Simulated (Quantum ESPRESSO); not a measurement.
# The band structure of MgTe

MgTe, hexagonal, space group P6₃/mmc (No. 194); a = 4.098 Å and c = 6.881 Å. These bands were calculated in Quantum ESPRESSO with the PBEsol functional (a plane-wave cutoff of 612 eV and 6 × 6 × 4 k-points). Dots are the computed points. Zero is the top of the valence band.

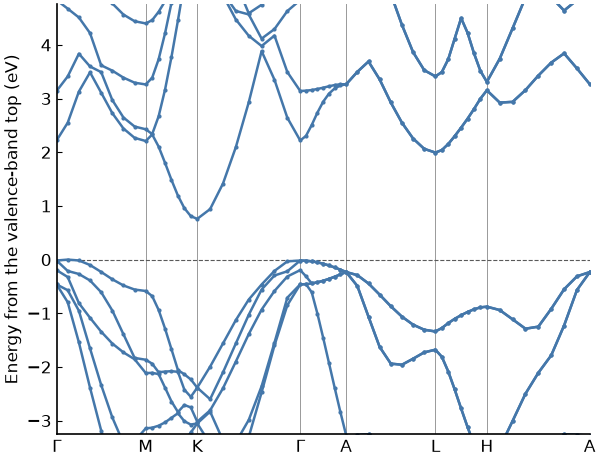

## Exercises

1. Where on the path is the highest filled state?
2. Where is the bottom of the conduction band?
3. Is the gap on this path direct, and how large is it?

## Answers

1. Between Γ and M (about 12 % of the way from Γ).
2. At K.
3. Indirect, 0.76 eV; the smallest vertical gap is 2.24 eV.

The run leaves out spin–orbit coupling, which for Te splits and shifts bands noticeably. MgTe normally takes another structure (P6₃mc).

Measured cost of this study's runs, whether or not they are used above (Quantum ESPRESSO's pw.x, PBEsol, MgTe, 4 atoms, cutoff 45 Ry), all on 8 MPI ranks of Arm Neoverse V1, shared host:

| run | k-mesh | wall time |
| --- | --- | --- |
| SCF | 6×6×4 | 6.9 s |
| bands at fixed density | – | 12 s |

Each time is that of one step. Some steps read the files of earlier runs, which need not all be listed here.

[This study's Quantum ESPRESSO runs used version 7.5.]
